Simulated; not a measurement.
# Bands of Cs₃Pb₂Cl₇ along high-symmetry lines

A slab with the composition Cs₃Pb₂Cl₇, 11.6 Å thick, a = 5.605 Å in the plane. The plot shows bands taken from a PBE calculation by the program (a plane-wave cutoff of 1800 eV and 6 × 6 × 1 k-points). Zero is the top of the valence band.

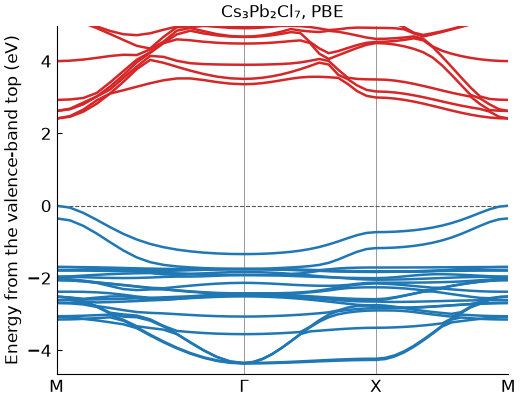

**Where on the path does the valence band peak?** At M.

**Where does the lowest empty state lie?** At M.

**Is the gap on this path direct, and how large is it?** Direct, 2.41 eV.

Gaps from PBE tend to fall short of measured ones, often by a third or more. Spin–orbit coupling is left out.

The run (SCF and bands, PBE, Cs3Pb2Cl7, 12 atoms, k-mesh 6×6×1, cutoff 1800 eV) took 9.1 min on 4 threads of Intel Xeon Platinum 8488C (Sapphire Rapids), shared host.
